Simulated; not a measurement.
**C₃H₅ClF₂: a spread of methods and bases**

Aim: run C₃H₅ClF₂ under a spread of inputs, and see what each costs and gives.

Computed with an electronic-structure code, Gaussian basis. Level: the settings change from run to run.

### 1 The relaxed structure

An earlier PBE0-D4 in a triple-zeta def2 set relaxation fixed the geometry.

SMILES `FCC(Cl)CF`, 11 atoms, charge 0, spin multiplicity 1.

Atoms are counted from 1 here; the program's logs count them from 0.

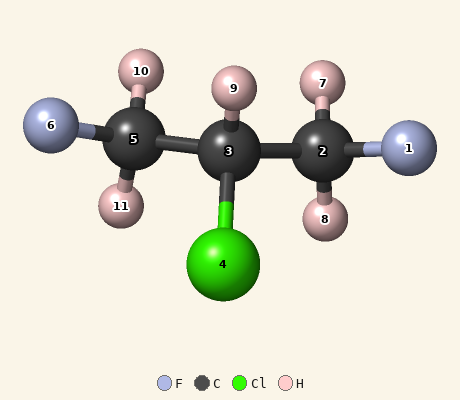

The geometry (fluorine light blue, carbon dark grey, chlorine green, hydrogen pink); atoms are numbered from 1 in the order of the file.

### 2 revPBE/6-31G

Options: unrestricted orbitals, atoms shaken by 0.08 Å, D3(BJ) with three-body dispersion.

The input, in.yaml:

```yaml
crystal:
  periodic: [false, false, false]
  atoms:
    - {symbol: F, position_ang: [0.044577, -1.989557, 1.471814]}
    - {symbol: C, position_ang: [0.166414, -1.287882, 0.366824]}
    - {symbol: C, position_ang: [-0.233747, 0.113382, 0.452253]}
    - {symbol: Cl, position_ang: [-2.152893, -0.004320, 0.341229]}
    - {symbol: C, position_ang: [0.216996, 1.073995, -0.647675]}
    - {symbol: F, position_ang: [-0.255486, 2.239118, -0.363950]}
    - {symbol: H, position_ang: [1.435398, -1.153987, 0.087201]}
    - {symbol: H, position_ang: [-0.201996, -1.710203, -0.519224]}
    - {symbol: H, position_ang: [0.002436, 0.660490, 1.371647]}
    - {symbol: H, position_ang: [1.376696, 1.133048, -0.710871]}
    - {symbol: H, position_ang: [-0.229585, 0.785322, -1.616092]}
basis:
  gaussian: {orbitals: 6-31G}
magnetization: {spin_polarized: true, initial_magnetization: 0}
hamiltonian: {xc: {name: revPBE}, dispersion: d3bjatm}
```

The run is started by

```sh
> dft run in.yaml --threads 4 --pin off --events-out ev --progress --plain --max-ram 10444MiB
```

Standard output:

```text
Functional definition: revPBE
  name "revPBE"
  cite "Zhang & Yang, Phys. Rev. Lett. 80, 890 (1998) doi:10.1103/PhysRevLett.80.890"
  cite "Perdew, Burke & Ernzerhof, Phys. Rev. Lett. 77, 3865 (1996) doi:10.1103/PhysRevLett.77.3865"
  parameter kappa = 1.245
  parameter beta = 0.06672455060314922
  exchange = pbe_x(kappa = kappa, mu = beta*pi^2/3)
  correlation = pbe_c(beta = beta)
831 factors; integrals over basis functions are off by at most 1.7e-4 eV
mean field evaluation 1: about -21136.0334 eV, gradient 2.6e1 eV
mean field evaluation 2: about -21133.4725 eV, gradient 3.4e1 eV
mean field evaluation 4: about -21139.0994 eV, gradient 2.0e0 eV
mean field evaluation 8: about -21139.0898 eV, gradient 1.8e-1 eV
mean field evaluation 16: about -21139.0900 eV, gradient 1.7e-5 eV
mean field -21139.08997034 eV, -776.8472278200 hartree, gradient 2.2e-5 eV, S^2 0.000000; 0 other end points of the search recorded, 0 dependent functions left out
reference -21139.08999742 eV, -776.8472288155 hartree; 29, 29 occupied and 39, 39 virtual orbitals, 831 factors
Total energy: -21139.69115453 eV, -776.8693209316 hartree
```

Run time: 0.45 s. Hardware: 4 threads of AMD EPYC 9R45, shared host.

⟨S²⟩ 0.000.

### 3 SVWN5/aug-pcseg-2

This run has high accuracy.

The input, in.yaml:

```yaml
crystal:
  periodic: [false, false, false]
  atoms:
    - {symbol: F, position_ang: [0.032224, -1.963397, 1.420164]}
    - {symbol: C, position_ang: [0.301135, -1.216123, 0.301479]}
    - {symbol: C, position_ang: [-0.305009, 0.161082, 0.426849]}
    - {symbol: Cl, position_ang: [-2.083286, 0.053142, 0.464798]}
    - {symbol: C, position_ang: [0.141754, 1.056081, -0.704169]}
    - {symbol: F, position_ang: [-0.270188, 2.346632, -0.487458]}
    - {symbol: H, position_ang: [1.389661, -1.128945, 0.207461]}
    - {symbol: H, position_ang: [-0.099136, -1.742312, -0.569846]}
    - {symbol: H, position_ang: [-0.006475, 0.603571, 1.379323]}
    - {symbol: H, position_ang: [1.236409, 1.055992, -0.759481]}
    - {symbol: H, position_ang: [-0.271591, 0.717176, -1.658418]}
basis:
  gaussian: {orbitals: aug-pcseg-2}
hamiltonian: {xc: {name: SVWN5}}
accuracy: high
output: {forces: true}
```

Launched as before.

Standard output (excerpt; [...] marks lines left out):

```text
Functional definition: SVWN5
  name "SVWN5"
  cite "Dirac, Proc. Camb. Phil. Soc. 26, 376 (1930) doi:10.1017/S0305004100016108"
  cite "Slater, Phys. Rev. 81, 385 (1951) doi:10.1103/PhysRev.81.385"
  cite "Vosko, Wilk & Nusair, Can. J. Phys. 58, 1200 (1980) doi:10.1139/p80-159"
[...]
5986 factors; integrals over basis functions are off by at most 3.9e-9 eV
[...]
mean field -21048.84547712 eV, -773.5308038644 hartree, gradient 5.0e-8 eV, S^2 0.000000; 0 other end points of the search recorded, 0 dependent functions left out
[...]
reference -21048.84548388 eV, -773.5308041126 hartree; 29, 29 occupied and 366, 366 virtual orbitals, 5986 factors
Total energy: -21048.84548388 eV, -773.5308041126 hartree
Atom 0 at     0.032224    -1.963397     1.420164 Å, force    -0.024859     0.055846    -0.041434 eV/Å
Atom 1 at     0.301135    -1.216123     0.301479 Å, force    -0.330299     0.381284     0.382223 eV/Å
Atom 2 at    -0.305009     0.161082     0.426849 Å, force     0.032043    -0.240646    -0.548719 eV/Å
Atom 3 at    -2.083286     0.053142     0.464798 Å, force     0.148687    -0.001438    -0.026824 eV/Å
Atom 4 at     0.141754     1.056081    -0.704169 Å, force    -0.302848    -0.010635     0.555618 eV/Å
Atom 5 at    -0.270188     2.346632    -0.487458 Å, force    -0.015996    -0.070555     0.014537 eV/Å
Atom 6 at     1.389661    -1.128945     0.207461 Å, force     0.348763     0.055305    -0.047202 eV/Å
Atom 7 at    -0.099136    -1.742312    -0.569846 Å, force    -0.152443    -0.146754    -0.295964 eV/Å
Atom 8 at    -0.006475     0.603571     1.379323 Å, force     0.095169     0.146762     0.316500 eV/Å
Atom 9 at     1.236409     1.055992    -0.759481 Å, force     0.354788    -0.030868    -0.009050 eV/Å
Atom 10 at    -0.271591     0.717176    -1.658418 Å, force    -0.153006    -0.138302    -0.299686 eV/Å
Dipole moment:     0.513782    -0.103273    -0.314773 e Å
```

Run time: 19 s. Hardware: 4 threads of AMD EPYC 9R45, shared host; peak memory 5.5 GiB.

Largest force 0.633 eV/Å, dipole 2.94 D.

### 4 rPW86-PBE/def2-SVPD

Options: D3(BJ) dispersion, high accuracy, the search for lower states set to off.

Changes to in.yaml since step 3:

```diff
@@ -15,5 +15,6 @@
 basis:
-  gaussian: {orbitals: aug-pcseg-2}
-hamiltonian: {xc: {name: SVWN5}}
+  gaussian: {orbitals: def2-SVPD}
+hamiltonian: {xc: {name: rPW86-PBE}, dispersion: d3bj}
 accuracy: high
+scf: {lower_state_search: off}
 output: {forces: true}
```

The command is unchanged.

Standard output (excerpt; [...] marks lines left out):

```text
Functional definition: rPW86-PBE
  name "rPW86-PBE"
  cite "Murray, Lee & Langreth, J. Chem. Theory Comput. 5, 2754 (2009) doi:10.1021/ct900365q"
  cite "Perdew, Burke & Ernzerhof, Phys. Rev. Lett. 77, 3865 (1996) doi:10.1103/PhysRevLett.77.3865"
  parent pbe
[...]
3484 factors; integrals over basis functions are off by at most 3.8e-9 eV
[...]
mean field -21165.14132509 eV, -777.8045974490 hartree, gradient 7.0e-8 eV, S^2 0.000000; 0 other end points of the search recorded, 0 dependent functions left out
[...]
reference -21165.14133958 eV, -777.8045979814 hartree; 29, 29 occupied and 144, 144 virtual orbitals, 3484 factors
Total energy: -21165.37648153 eV, -777.8132392889 hartree
Atom 0 at     0.032224    -1.963397     1.420164 Å, force    -0.177225    -0.634289     0.871163 eV/Å
Atom 1 at     0.301135    -1.216123     0.301479 Å, force     0.164461     0.262185    -0.416495 eV/Å
Atom 2 at    -0.305009     0.161082     0.426849 Å, force     0.257344    -0.021102    -0.088377 eV/Å
Atom 3 at    -2.083286     0.053142     0.464798 Å, force    -0.881493    -0.034986     0.060662 eV/Å
Atom 4 at     0.141754     1.056081    -0.704169 Å, force     0.215302    -0.462326    -0.095854 eV/Å
Atom 5 at    -0.270188     2.346632    -0.487458 Å, force    -0.294996     1.043678     0.128496 eV/Å
Atom 6 at     1.389661    -1.128945     0.207461 Å, force     0.427430     0.023807    -0.053227 eV/Å
Atom 7 at    -0.099136    -1.742312    -0.569846 Å, force    -0.138949    -0.204898    -0.349757 eV/Å
Atom 8 at    -0.006475     0.603571     1.379323 Å, force     0.142311     0.170769     0.363263 eV/Å
Atom 9 at     1.236409     1.055992    -0.759481 Å, force     0.429446    -0.005153    -0.040389 eV/Å
Atom 10 at    -0.271591     0.717176    -1.658418 Å, force    -0.143631    -0.137686    -0.379485 eV/Å
Dipole moment:     0.519430    -0.105495    -0.320688 e Å
Checks for a lower state left out: stability, starts, cluster_reference, orbital_swaps, neighbouring_geometries, increment
```

Run time: 4.3 s. Hardware: 4 threads of AMD EPYC 9R45, shared host; peak memory 0.71 GiB.

Largest force 1.092 eV/Å, dipole 2.98 D.

### 5 r2SCAN50/x2c-TZVPPall

Set apart from the defaults: atoms shaken by 0.08 Å, density fitting with def2-universal-jkfit.

The input, in.yaml:

```yaml
crystal:
  periodic: [false, false, false]
  atoms:
    - {symbol: F, position_ang: [0.105646, -1.959090, 1.419289]}
    - {symbol: C, position_ang: [0.244573, -1.186190, 0.393939]}
    - {symbol: C, position_ang: [-0.242752, 0.244715, 0.413963]}
    - {symbol: Cl, position_ang: [-2.164383, 0.092517, 0.594939]}
    - {symbol: C, position_ang: [0.250521, 1.291947, -0.790634]}
    - {symbol: F, position_ang: [-0.325731, 2.337369, -0.506566]}
    - {symbol: H, position_ang: [1.301626, -1.184212, 0.274165]}
    - {symbol: H, position_ang: [-0.136749, -1.717800, -0.617668]}
    - {symbol: H, position_ang: [0.084430, 0.586764, 1.344586]}
    - {symbol: H, position_ang: [1.330422, 0.963458, -0.841771]}
    - {symbol: H, position_ang: [-0.349197, 0.516048, -1.628890]}
basis:
  gaussian: {orbitals: x2c-TZVPPall, fitting: {mean_field: def2-universal-jkfit}}
hamiltonian: {xc: {name: r2SCAN50}}
output: {forces: true}
```

The command is unchanged.

Standard output (excerpt; [...] marks lines left out):

```text
Functional definition: r2SCAN50
  name "r2SCAN50"
  cite "Bursch, Neugebauer, Ehlert & Grimme, J. Chem. Phys. 156, 134105 (2022) doi:10.1063/5.0086040"
  cite "Furness, Kaplan, Ning, Perdew & Sun, J. Phys. Chem. Lett. 11, 8208 (2020) doi:10.1021/acs.jpclett.0c02405"
  cite "Furness, Kaplan, Ning, Perdew & Sun, J. Phys. Chem. Lett. 11, 9248 (2020) doi:10.1021/acs.jpclett.0c03077"
  parent r2scan
[...]
597 factors; integrals over basis functions are off by at most 1.7e0 eV
[...]
mean field -21187.16795708 eV, -778.6140612444 hartree, gradient 2.1e-5 eV, S^2 0.000000; 0 other end points of the search recorded, 0 dependent functions left out
[...]
reference -21187.16796292 eV, -778.6140614590 hartree; 29, 29 occupied and 238, 238 virtual orbitals, 597 factors
Total energy: -21187.16796292 eV, -778.6140614590 hartree
Relativity: scalar
[...]
Atom 1 at     0.244573    -1.186190     0.393939 Å, force     0.394397     0.112069    -6.062011 eV/Å
Atom 2 at    -0.242752     0.244715     0.413963 Å, force    -1.143044    -0.989285    -0.253888 eV/Å
Atom 3 at    -2.164383     0.092517     0.594939 Å, force     2.398638     0.624089    -0.461304 eV/Å
Atom 4 at     0.250521     1.291947    -0.790634 Å, force    -1.688593   -13.083174    -0.407734 eV/Å
Atom 5 at    -0.325731     2.337369    -0.506566 Å, force    -0.857713     5.582383     0.124339 eV/Å
Atom 6 at     1.301626    -1.184212     0.274165 Å, force     1.079784     0.696355    -0.618323 eV/Å
Atom 7 at    -0.136749    -1.717800    -0.617668 Å, force     0.508511     1.077921     2.570310 eV/Å
Atom 8 at     0.084430     0.586764     1.344586 Å, force    -0.035653     1.151287     1.421061 eV/Å
Atom 9 at     1.330422     0.963458    -0.841771 Å, force    -0.885925     2.354583    -0.090477 eV/Å
Atom 10 at    -0.349197     0.516048    -1.628890 Å, force     1.905431     3.392898     1.321204 eV/Å
Dipole moment:     0.667308     0.101059    -0.308832 e Å
```

Wall time 1.9 s (4 threads of AMD EPYC 9R45, shared host).

Largest force 13.198 eV/Å, dipole 3.57 D.

### 6 HSE06/def2-mTZVP

This run has charge +1, multiplicity 2, atoms shaken by 0.15 Å, D3(BJ) with three-body dispersion.

The input, in.yaml:

```yaml
crystal:
  periodic: [false, false, false]
  atoms:
    - {symbol: F, position_ang: [0.199545, -2.064004, 1.172263]}
    - {symbol: C, position_ang: [0.364762, -1.112796, 0.071361]}
    - {symbol: C, position_ang: [-0.451123, 0.000811, 0.304799]}
    - {symbol: Cl, position_ang: [-1.951932, 0.064248, 0.278864]}
    - {symbol: C, position_ang: [-0.141855, 0.945520, -0.734248]}
    - {symbol: F, position_ang: [-0.527256, 2.355473, -0.479938]}
    - {symbol: H, position_ang: [1.527121, -1.003248, 0.396160]}
    - {symbol: H, position_ang: [0.062936, -1.697588, -0.721488]}
    - {symbol: H, position_ang: [-0.095882, 1.112381, 1.326201]}
    - {symbol: H, position_ang: [1.178608, 1.324051, -0.865917]}
    - {symbol: H, position_ang: [-0.299370, 0.657189, -1.996862]}
basis:
  gaussian: {orbitals: def2-mTZVP}
total_charge: 1
magnetization: {spin_polarized: true, initial_magnetization: 1}
hamiltonian: {xc: {name: HSE06}, dispersion: d3bjatm}
```

Same command.

Standard output (excerpt; [...] marks lines left out):

```text
Functional definition: HSE06
  name "HSE06"
  cite "Heyd, Scuseria & Ernzerhof, J. Chem. Phys. 118, 8207 (2003) doi:10.1063/1.1564060"
  cite "Krukau, Vydrov, Izmaylov & Scuseria, J. Chem. Phys. 125, 224106 (2006) doi:10.1063/1.2404663"
  cite "Heyd & Scuseria, J. Chem. Phys. 120, 7274 (2004) doi:10.1063/1.1668634"
  cite "Ernzerhof & Perdew, J. Chem. Phys. 109, 3313 (1998) doi:10.1063/1.476928"
  cite "Perdew, Burke & Ernzerhof, Phys. Rev. Lett. 77, 3865 (1996) doi:10.1103/PhysRevLett.77.3865"
  parent pbe
[...]
  # The whole range is PBE's own exchange, as in plane waves. The composition of these papers is wPBEh.
[...]
1287 factors; their error is unknown
121 factors; integrals over basis functions are off by at most 2.4e-7 eV
[...]
mean field -21121.17398232 eV, -776.1888274043 hartree, gradient 1.1e-5 eV, S^2 0.760183; 4 other end points of the search recorded, 0 dependent functions left out
reference -21121.17401712 eV, -776.1888286832 hartree; 29, 28 occupied and 103, 104 virtual orbitals, 1287 factors
Total energy: -21121.33539300 eV, -776.1947591374 hartree
```

Run time: 2.7 s. Hardware: 4 threads of AMD EPYC 9R45, shared host.

⟨S²⟩ 0.760.

(Continued in part 2 of 2.)
